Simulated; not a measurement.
# Which axis? Three views of CsPbF₃

CsPbF₃, trigonal, space group R3c (No. 161), with a = 6.843 Å and c = 16.149 Å. Cell and atoms were relaxed with PBEsol.

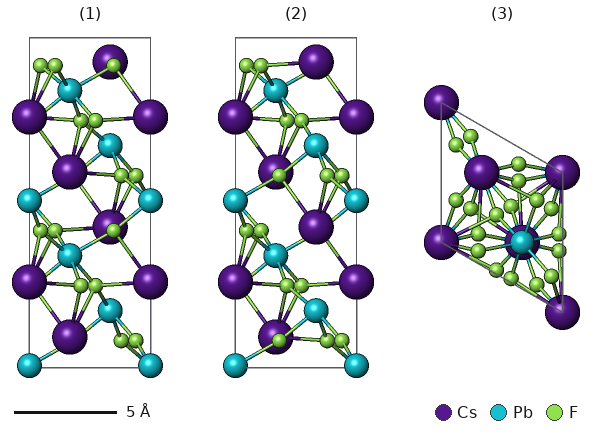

## Read from the plot

1. Which panel looks down c?

## Answers

1. Panel (3). Down c the outline of a hexagonal cell is a rhombus with angles of 60° and 120°, 6.84 Å on a side. The other two show rectangles of 5.93 by 16.15 Å, since a and b make an angle of 120° and so one of them is seen foreshortened.

Atoms that lie behind one another merge in such a view: the 42 balls drawn show at 34 places down a, 34 places down b and 24 places down c.

The run says nothing on whether this crystal structure is the stable one.

Measured cost: 3.1 min on 1 thread of Arm Neoverse V2, shared host (cell relaxation, PBEsol, CsPbF3, 10 atoms, k-mesh 5×5×5, cutoff 420 eV).
